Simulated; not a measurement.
# The vacancy V_N in GaN (P6_3mc) at charge 0

How does the lattice of GaN (P6_3mc) respond to V_N at charge 0, and which states lie at the filling edge? The model is a cell of 72 host atoms with 1 N taken out.

Program: an electronic-structure code. Level of theory: plane-wave PAW DFT, r2SCAN and HSE06; relaxation and single points of a defect supercell. Results are calculated unless marked as measured.

## Step 1: The structure

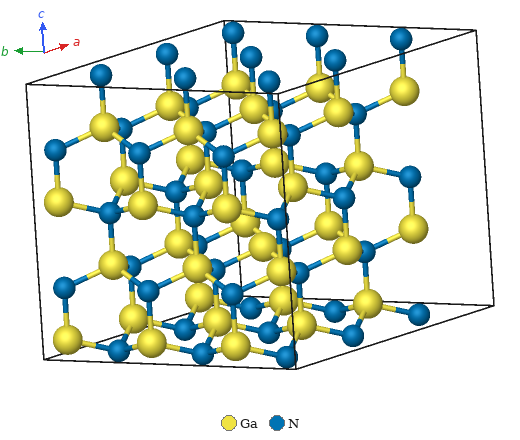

The cell as given, from a free direction (gallium yellow, nitrogen blue). Some periodic images of atoms are drawn too.

The cell holds 71 atoms: 36 Ga and 35 N. Its edges and angles: a = 9.549 Å, b = 9.549 Å, c = 10.367 Å, α = 90.0°, β = 90.0°, γ = 120.0°. It derives from GaN (space group P6_3mc). Nearest the centre at fractional (0.556, 0.444, 0.438): Ga26 at 1.95 Å, Ga57 at 1.95 Å, Ga34 at 1.95 Å, Ga33 at 1.95 Å, N28 at 3.18 Å, N59 at 3.18 Å, N35 at 3.18 Å, N32 at 3.18 Å.

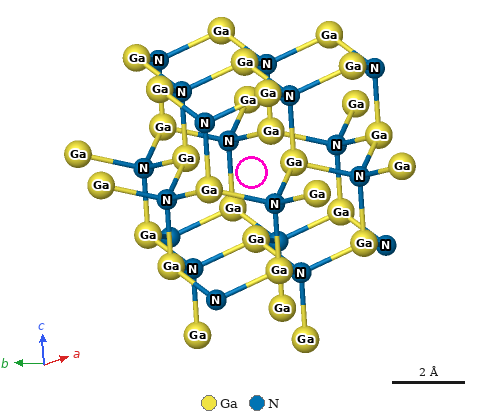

The atoms within 5 Å of the centre. A ring marks the centre wherever it is empty.

As a file:

```xyz
71
Lattice="9.5493 0.0000 0.0000 -4.7746 8.2699 0.0000 0.0000 0.0000 10.3672" Properties=species:S:1:pos:R:3 pbc="T T T"
Ga    1.5915    0.9189    2.5871
Ga    0.0000    1.8377    5.1789
N     1.5915    0.9189    4.5403
N     0.0000    1.8377    1.9485
Ga    1.5915    0.9189    7.7707
Ga    0.0000    1.8377   10.3625
N     1.5915    0.9189    9.7239
N     0.0000    1.8377    7.1321
Ga    0.0000    3.6755    2.5871
Ga   -1.5916    4.5944    5.1789
N     0.0000    3.6755    4.5403
N    -1.5916    4.5944    1.9485
Ga    0.0000    3.6755    7.7707
Ga   -1.5916    4.5944   10.3625
N     0.0000    3.6755    9.7239
N    -1.5916    4.5944    7.1321
Ga   -1.5916    6.4322    2.5871
Ga   -3.1831    7.3510    5.1789
N    -1.5916    6.4322    4.5403
N    -3.1831    7.3510    1.9485
Ga   -1.5916    6.4322    7.7707
Ga   -3.1831    7.3510   10.3625
N    -1.5916    6.4322    9.7239
N    -3.1831    7.3510    7.1321
Ga    4.7747    0.9189    2.5871
Ga    3.1831    1.8377    5.1789
N     4.7747    0.9189    4.5403
N     3.1831    1.8377    1.9485
Ga    4.7747    0.9189    7.7707
Ga    3.1831    1.8377   10.3625
N     4.7747    0.9189    9.7239
N     3.1831    1.8377    7.1321
Ga    3.1832    3.6755    2.5871
Ga    1.5915    4.5944    5.1789
N     1.5915    4.5944    1.9485
Ga    3.1832    3.6755    7.7707
Ga    1.5915    4.5944   10.3625
N     3.1832    3.6755    9.7239
N     1.5915    4.5944    7.1321
Ga    1.5916    6.4322    2.5871
Ga    0.0000    7.3510    5.1789
N     1.5916    6.4322    4.5403
N     0.0000    7.3510    1.9485
Ga    1.5916    6.4322    7.7707
Ga    0.0000    7.3510   10.3625
N     1.5916    6.4322    9.7239
N     0.0000    7.3510    7.1321
Ga    7.9577    0.9189    2.5871
Ga    6.3662    1.8377    5.1789
N     7.9577    0.9189    4.5403
N     6.3662    1.8377    1.9485
Ga    7.9577    0.9189    7.7707
Ga    6.3662    1.8377   10.3625
N     7.9577    0.9189    9.7239
N     6.3662    1.8377    7.1321
Ga    6.3662    3.6755    2.5871
Ga    4.7746    4.5944    5.1789
N     6.3662    3.6755    4.5403
N     4.7746    4.5944    1.9485
Ga    6.3662    3.6755    7.7707
Ga    4.7746    4.5944   10.3625
N     6.3662    3.6755    9.7239
N     4.7746    4.5944    7.1321
Ga    4.7746    6.4322    2.5871
Ga    3.1831    7.3510    5.1789
N     4.7746    6.4322    4.5403
N     3.1831    7.3510    1.9485
Ga    4.7746    6.4322    7.7707
Ga    3.1831    7.3510   10.3625
N     4.7746    6.4322    9.7239
N     3.1831    7.3510    7.1321
```

Known beforehand: the electronic dielectric constant, (5.84, 5.84, 6.02), and the static one, (10.10, 10.10, 11.18), computed on the host (DFPT, PBEsol).

The cell's shortest repeat is 9.5 Å.

The run is spin-polarised, with the moment locked to 1 μB.

## Step 2: Relaxation, r2SCAN

Random displacements of about 0.05 Å break the site symmetry at the start, so that the relaxation can reach a distorted minimum if there is one. Forces are taken at one point at (¼, ¼, ¼). The electron count is odd, so at least one spin is unpaired; this run locks the moment at 1 μB.

q0_M1.relax/input.yaml

```yaml
crystal:
  lattice:
    - [3.18308641, 0.0, 0.0]
    - [-1.5915432, 2.75663369, 0.0]
    - [0.0, 0.0, 5.18358056]
  atoms:
    - { symbol: Ga, position: [0.666667, 0.333333, 0.499108] }
    - { symbol: Ga, position: [0.333333, 0.666667, 0.999108] }
    - { symbol: "N", position: [0.666667, 0.333333, 0.875892] }
    - { symbol: "N", position: [0.333333, 0.666667, 0.375892] }
  supercell: [3, 3, 2]
  defects: [{ vacancy: 34 }]
basis:
  ecutwfc: 500
  xc_grid: 2
hamiltonian:
  xc: r2scan
kpoints:
  mp_grid: { grid: [1, 1, 1], shift: [0.25, 0.25, 0.25] }
magnetization:
  spin_polarized: true
  initial_magnetization: 1
  spin_locking: { lock_magnetization: hard }
scf:
  occupations: { method: fixed }
  max_iter: 60
output:
  forces: true
  charged_corrections:
    epsilon: [5.84, 5.84, 6.02]
    static_epsilon: [10.1, 10.1, 11.18]
    defect_position: [0.555556, 0.444444, 0.437946]
relax:
  f_tol: 0.02
  max_steps: 60
  random_displacement: { amplitude: 0.05, seed: 2138 }
checkpoint:
  write: "../q0_M1.relax.run"
  compress: false
  write_wavefunctions: true
  write_every: 100000
```

Launch:

```console
$ dft run input.yaml --threads 32 --pin off --max-ram 84787MiB --backend cuda --events-out ev --progress --plain --runs-dir out --max-vram 78GiB
```

Numbers of over 12 decimals in the logs are rounded to 6 here.

What it wrote:

```text
[... repeated set-up lines and file paths are left out, and long positions are rounded to six places ...]
Warning: This run holds its total moment fixed (magnetization.spin_locking.lock_magnetization: hard) and mixes its density by anderson or broyden (scf.mixing.algorithm, typed or taken by auto). [...]
Engine: dft, aarch64-unknown-linux-gnu
Pseudopotentials: kind: paw
Pseudopotential: Ga, paw, valence charge 13, recommended cutoff 500 eV (meta_gga), Ga.paw
Pseudopotential: N, paw, valence charge 5, recommended cutoff 500 eV (meta_gga), N.paw
Functional definition: r2SCAN
  parameter k0 = 0.174
  parameter k1 = 0.065
  parameter a1 = 4.9479
  exchange = r2scan_x(k0 = k0, k1 = k1, a1 = a1)
  correlation = r2scan_c
[...]
Crystal: 71 atoms, lattice volume = 818.710 Å³
Basis set: ecut = 500 eV, 20899 PW (Γ), exchange–correlation on 144×144×160 points (8 copies of the dense FFT grid, shifted against one another)
Bands: 393, of which v1, the nominal top of the filled ones, is band 322 counted from 1 (321 counted from 0)
Symmetry: 1 space group operations
k-points: 1
Non-local potential: Ga, projectors of the file, l = 0: 2, l = 1: 2, l = 2: 3, l = 3: 1
Non-local potential: N, projectors of the file, l = 0: 2, l = 1: 2, l = 2: 1
PAW form: soft (Blöchl's): semilocal exchange-correlation on the pseudo side does not see the compensation charge
PAW frozen core: Ga, regenerated for the run's functional (the file was generated under x = pbe(κ = 0.804, μ = 0.219515), c = pbe(β = 0.066725))
PAW frozen core: N, regenerated for the run's functional (the file was generated under x = pbe(κ = 0.804, μ = 0.219515), c = pbe(β = 0.066725))
PAW one-centre angular grid: Ga, 590 points (default); XC on 160 Gauss nodes
PAW one-centre angular grid: N, 302 points (default); XC on 160 Gauss nodes
Initial density: superposition of atomic densities (chi_scale 0.1, normalization cell, long waves kept (reshape's long-wave potential 0.25 eV rms))
Starting moments: Σ|m| = 1 μB on 71 of 71 sites
Initial wavefunctions: pseudopotential atomic-orbital guess
[...]
Functional: x = r2scan, c = r2scan; τ floored in thin density (d = 2e-4 eV/Å³)
SCF iter   1: F=—  HF=-149975.504700 eV  |Δ(HF+E_count)|=         —  Δρ=5.31e-2 (↑5.14e-2 ↓5.31e-2)  dr2=8.11e1  dr2_τ=2.61e0  dr2_m=5.31e-2  M=1.000 μB ∫|m|=1.045 μB  Hψ=2131
preconditioner: auto → Resta (q_TF=auto, 2.621 Å⁻¹)  ε∞=4.4  [insulator: Δε(μ)=0.333 eV  Ē_g=17.819 eV  n_scr=236 (ndim 8)  ℏωp=32.9 eV  f_vac=0.000  ε∞_Penn≈4.4]
spin=Collinear: Resta preconditioning applied to the charge; magnetization (m = ρ↑ − ρ↓) channel mixes plain (no charge-response kernel on spin).
SCF iter   2: F=—  HF=-149962.520561 eV  |Δ(HF+E_count)|=    1.30e1  Δρ=3.23e-2 (↑3.23e-2 ↓3.19e-2)  dr2=2.79e1  dr2_τ=1.41e-1  dr2_m=3.66e-3  M=1.000 μB ∫|m|=1.216 μB  Hψ=1507  κ⁻¹=1.0e0(r=1)
[...]
SCF iter  14: F=-149960.413009 eV  HF=-149960.413009 eV  |Δ(HF+E_count)|=   5.51e-7  Δρ=4.46e-6 (↑4.46e-6 ↓3.74e-6)  dr2=3.83e-7  dr2_τ=1.85e-9  dr2_m=1.65e-8  M=1.000 μB ∫|m|=1.218 μB  Hψ=1720
SCF 1 converged in 14 iterations: F = -149960.413009 eV  dr2 = 3.83e-7
  greatest PAW one-centre occupation: 0.995 electrons in one spin orbital (limit 2), on the Ga atom at site 20 (counted from 0), in its partial waves of l = 2
relax step   1: F+E_penalty+E_count = -149960.41300883 eV  Δ(F+E_penalty+E_count) = +0.000e0 eV  max|allowed force component| = 1.694e0 eV/Å  Δτ_max = 0.0000 Å  (14 SCF iters, dr2 threshold 1.00e-5 eV, accepted)
[...]
Starting moments: Σ|m| = 1 μB on 71 of 71 sites; this step starts from the density that it was given
[...]
iter 1 solved again at ethr=4.91e-5 eV; its pass at ethr=3.10e-3 eV (dr2=3.16e-1 eV) is discarded
SCF iter   1: F=—  HF=-149961.316028 eV  |Δ(HF+E_count)|=         —  Δρ=5.07e-3 (↑4.61e-3 ↓5.07e-3)  dr2=3.17e-1  dr2_τ=2.90e-1  dr2_m=2.51e-3  M=1.000 μB ∫|m|=1.205 μB  Hψ=2304
[...]
SCF 2 converged in 8 iterations: F = -149961.715492 eV  dr2 = 1.45e-5
[...]
SCF 3 converged in 8 iterations: F = -149962.086062 eV  dr2 = 7.18e-6
[...]
SCF 4 converged in 9 iterations: F = -149962.197772 eV  dr2 = 9.90e-6
[...]
SCF 5 converged in 7 iterations: F = -149962.275935 eV  dr2 = 1.00e-5
[...]
SCF 6 converged in 9 iterations: F = -149962.294435 eV  dr2 = 6.07e-7
[...]
SCF 7 converged in 8 iterations: F = -149962.297241 eV  dr2 = 1.23e-7
[...]
SCF iter   8: F=-149962.297697 eV  HF=-149962.297697 eV  |Δ(HF+E_count)|=   5.01e-8  Δρ=1.02e-6 (↑1.02e-6 ↓9.75e-7)  dr2=2.45e-8  dr2_τ=1.82e-10  dr2_m=5.47e-10  M=1.000 μB ∫|m|=1.193 μB  Hψ=2081
SCF 8 converged in 8 iterations: F = -149962.297697 eV  dr2 = 2.45e-8
relax step   8: F+E_penalty+E_count = -149962.29769739 eV  Δ(F+E_penalty+E_count) = -4.564e-4 eV  max|allowed force component| = 8.588e-3 eV/Å  Δτ_max = 0.0055 Å  (8 SCF iters, accepted)
[...]
NSCF: frozen V_eff on 1 k-points
the band table was solved once a step of the walk had ended and its energy, with any forces and stress, was formed, with the checks that follow a solve (3800 applications of the Hamiltonian). They found nothing against the state; [...]
[...]
iter 1 solved again at ethr=3.88e-12 eV; its pass at ethr=3.10e-3 eV (dr2=2.50e-8 eV) is discarded
SCF iter   1: F=—  HF=-149962.297697 eV  |Δ(HF+E_count)|=         —  Δρ=1.02e-6 (↑1.02e-6 ↓9.75e-7)  dr2=2.45e-8  dr2_τ=1.82e-10  dr2_m=5.49e-10  M=1.000 μB ∫|m|=1.193 μB  Hψ=2823
[...]
SCF iter   2: F=-149962.297697 eV  HF=-149962.297697 eV  |Δ(HF+E_count)|=   2.22e-8  Δρ=7.26e-7 (↑7.26e-7 ↓6.86e-7)  dr2=1.40e-8  dr2_τ=7.53e-11  dr2_m=8.90e-11  M=1.000 μB ∫|m|=1.193 μB  Hψ=1650
SCF 9 converged in 2 iterations: F = -149962.297697 eV  dr2 = 1.40e-8
[...]
NSCF: frozen V_eff on 1 k-points
the band table was solved once a step of the walk had ended and its energy, with any forces and stress, was formed, with the checks that follow a solve (2902 applications of the Hamiltonian). They found nothing against the state; [...]
SCF converged after 2 iterations
Stability not checked: this state was not tested for a lower state beside it, because the mixer in use, unlike msr1, does not test its closes by its own steps (another_mixer; see scf.mixing.algorithm and scf.lower_state_search)
Magnetization: 1.0000 μB (322.0000 up, 321.0000 down)
Absolute magnetization: 1.1821 μB (∫|ρ↑−ρ↓|, with the PAW one-centre terms)
Spin contamination: 0.0081 ħ² per cell (⟨S²⟩ above its minimum at these occupations)
Per-site moments (μB) at R_I (Å): [(-0.000725163, 0.801299), (-0.000129136, 0.801543), (0.023878, 0.798196), [... 6 left out ...]
Free energy (F): -149962.297697 eV
Harris-Foulkes:  -149962.297697 eV  (|F-HF|=2.17e-8)
Internal energy: -149962.297697 eV  (E = F + TS)
E sigma→0 (E₀):  -149962.297697 eV
Fermi energy:    11.397117 (↑ 11.397117, ↓ 9.174935) eV
--- Per-component energies (eV) ---
  E_band       = -612.359755
  E_kinetic    = 8755.445983
  E_local      = -70340.989114  (includes V_loc(G=0)·N_el)
  E_nonlocal   = 17100.706207
  E_hartree    = 32464.943999
  E_xc         = -4322.171777
  E_vxc        = -5083.654562  (∫ρ·V_xc dr)
  E_paw        = -76806.331374  (= ΣΔE_a)
  E_vpaw       = -16251.420267  (= ΣTr[D̂ρ^β])
  E_aug_tail   = -0.000850  (compensation charges beyond the density's cutoff)
  E_vtau       = 277.665018  (kinetic-family band-sum trace: ∫τ·v_τ [+ j·A + Jᵃ·Aᵃ] dr)
  E_ewald      = -56789.355497
  E_core_change = -24.545275  (= ΣΔE_core)
  E_smearing   = -0.000000  (= −TS)
  E_closure    = -0.000000  (closes the sum)
  Σ components = -149962.297697   (vs F -149962.297697, Δ=0.00e0)
--- Forces (eV/Å), atoms counted from 1 ---
  atom   1  Ga     0.00294295    -0.00116223     0.00019631
  atom   2  Ga     0.00338332    -0.00392731     0.00164483
  [... 4 atoms left out ...]
  [... 65 more lines of this table ...]
  max |Σ_I F_I| component: 2.22e-3 eV/Å
--- Band table (eV) ---
  k-point 0 ↑: bands = ["-7.1801", "-6.9778", "-6.9579", "-6.8957", "-6.7405", "-6.7261", "-6.5855", "-6.5795", "-6.5523", "-6.4959", [... rest cut ...]
  k-point 0 ↓: bands = ["-7.1676", "-6.9701", "-6.9430", "-6.8807", "-6.7326", "-6.7033", "-6.5757", "-6.5690", "-6.5407", "-6.4784", [... rest cut ...]
--- Relaxed structure (8 steps of the walk, 8 accepted, 0 SCFs on fresh bases) ---
  F+E_penalty+E_count = -149962.29769739 eV   max|allowed force component| = 8.588e-3 eV/Å
  atoms:
    - { symbol: Ga, position: [0.218125, 0.106460, 0.249113] }
    - { symbol: Ga, position: [0.112554, 0.224069, 0.499669] }
    [... 4 atoms left out ...]
  [... 65 more lines of this table ...]
```

The job ended after 11 s (1 × NVIDIA GB200 with 32 threads of Arm Neoverse V2, shared host; peak memory 2.5 GiB; 38 s of CPU time).

Relaxation path:

| step | energy less that of the first step (eV) | largest force component (eV/Å) |
| --- | --- | --- |
| 1 | 0.0000 | 1.6942 |
| 2 | -1.3025 | 0.8309 |
| 3 | -1.6731 | 0.8155 |
| 4 | -1.7848 | 0.4955 |
| 5 | -1.8629 | 0.1479 |
| 6 | -1.8814 | 0.0711 |
| 7 | -1.8842 | 0.0337 |
| 8 | -1.8847 | 0.0086 |

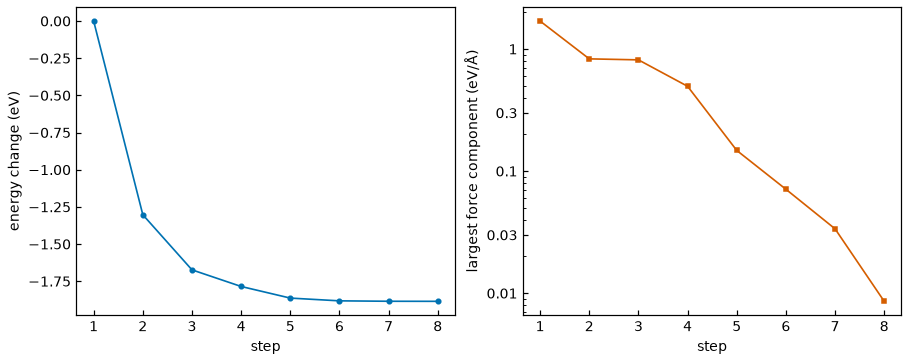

Energy and largest force along the relaxation.

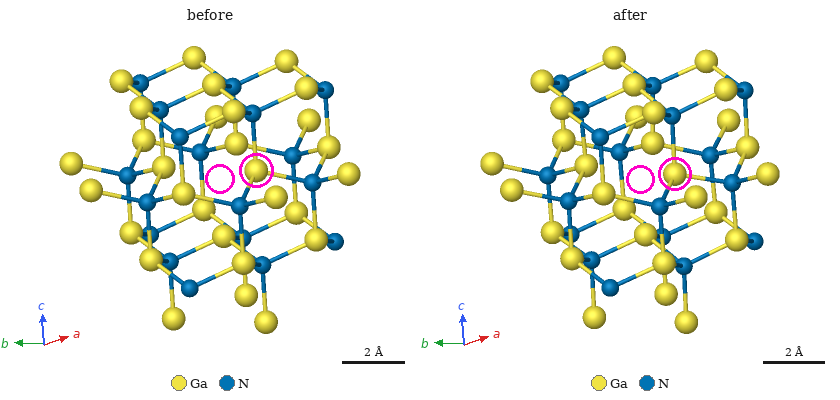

Before and after: the atoms that start within 5 Å of the centre. Ga26, which moves most, is ringed if it is among them. A ring with no atom in it marks the empty centre.

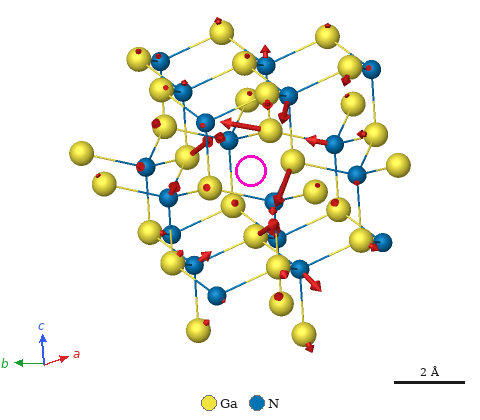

Displacements in the relaxation from the typed sites near the centre, exaggerated, the mean shift taken out; the longest in the cell stands for 0.14 Å. A ring marks the centre wherever it is empty.

The atoms that moved most (Å, from the sites as typed, ahead of the random displacement, the mean shift of all atoms taken out):

| atom | dx | dy | dz | length |
| --- | --- | --- | --- | --- |
| Ga26 | -0.019 | 0.057 | -0.129 | 0.143 |
| Ga33 | -0.022 | -0.118 | 0.068 | 0.137 |
| Ga57 | -0.110 | 0.065 | 0.039 | 0.134 |
| Ga34 | 0.124 | 0.040 | 0.014 | 0.131 |
| N28 | -0.001 | -0.078 | -0.043 | 0.089 |
| N32 | 0.002 | 0.034 | -0.080 | 0.087 |
| N59 | -0.044 | -0.039 | 0.050 | 0.077 |
| N58 | -0.061 | 0.035 | 0.022 | 0.074 |

The largest force component ends at 0.0086 eV/Å, within the tolerance of 0.02 eV/Å. The energy fell by 1.88 eV, counted from the randomly displaced start.

Neighbours of the ideal centre at the end:

| atom | distance (Å) |
| --- | --- |
| Ga26 | 1.857 |
| Ga34 | 1.875 |
| Ga33 | 1.883 |
| Ga57 | 1.901 |
| N59 | 3.095 |
| N32 | 3.100 |
| N58 | 3.118 |
| N35 | 3.127 |
| N11 | 3.129 |
| N27 | 3.181 |

(Continued in part 2 of 2.)

[Logs are printed without paths, hosts, clocks, repeated set-up lines and the standing remarks that a program may print on its own settings, such as how far it seeks lower states.]

[Hosts, paths, dates, database ids (printed as entryN), source tags and the programs' standing remarks are cut or masked in the printed files.]

[A defect's name tells the site on which it was built; relaxed atoms can leave that site.]

[For some hosts the program warned that the k-mesh of the response run may be too coarse for force constants and the static dielectric constant; such warnings are not shown here.]
